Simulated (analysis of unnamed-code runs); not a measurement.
# Formation energy of H_i in KBr

An H interstitial, placed behind a Br atom, on its antibonding side (H_i) in KBr (Fm3̄m), in a supercell of 54 atoms, by LDA in GPAW. Formation energies are given with chemical potentials of the pure elements. Each straight piece belongs to one charge state, whose charge is the slope; dots mark the transition levels.

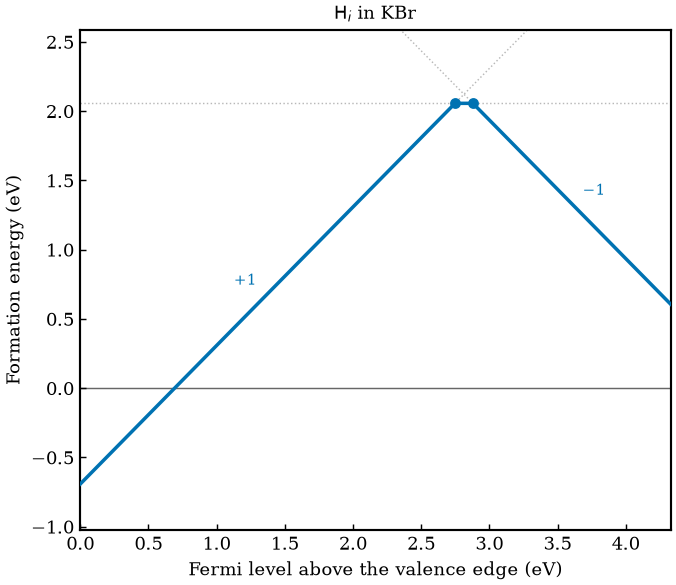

As the Fermi level rises through the gap, the lowest state goes +1 → 0 → −1. The transition levels are ε(+1/0) = 2.75 eV and ε(0/−1) = 2.88 eV above the valence edge. The range of 0 is narrower than the shift that the finite-size corrections give these levels, so it is uncertain. The formation energy is negative below about 0.7 eV; the crystal would take up the defect until the Fermi level leaves that range.

Charge states from +1 to −1 were run. Only this site was run; in some charge states another one may be lower. Charged states carry corrections for the periodic images and the potential's zero, of up to 0.35 eV. LDA gives a gap of 4.33 eV, probably less than the measured one, and it can misplace deep levels by an eV or more. The chemical potential of H is that of the pure element; where a compound with the host's elements holds it more firmly, the true limit is lower, which raises all these energies alike and leaves the levels alone.

Values given without a source come from calculations.

Measured cost of this study's runs, whether or not they are used above, on shared hosts:

| program | run | level | formula | atoms | charge | k-mesh | cutoff | hardware | wall time |
| --- | --- | --- | --- | --- | --- | --- | --- | --- | --- |
| unnamed code | relaxation of atoms | LDA | K27HBr27 | 55 | -1 | 1×1×1 | 420 eV | 4 threads of Arm Neoverse V1 | 6.3 min |
| unnamed code | relaxation of atoms | LDA | K27HBr27 | 55 | +1 | 1×1×1 | 420 eV | 4 threads of Arm Neoverse V1 | 5.3 min |
| unnamed code | relaxation of atoms | LDA, spin-polarised | K27HBr27 | 55 | 0 | 1×1×1 | 420 eV | 4 threads of Arm Neoverse V1 | 15 min |
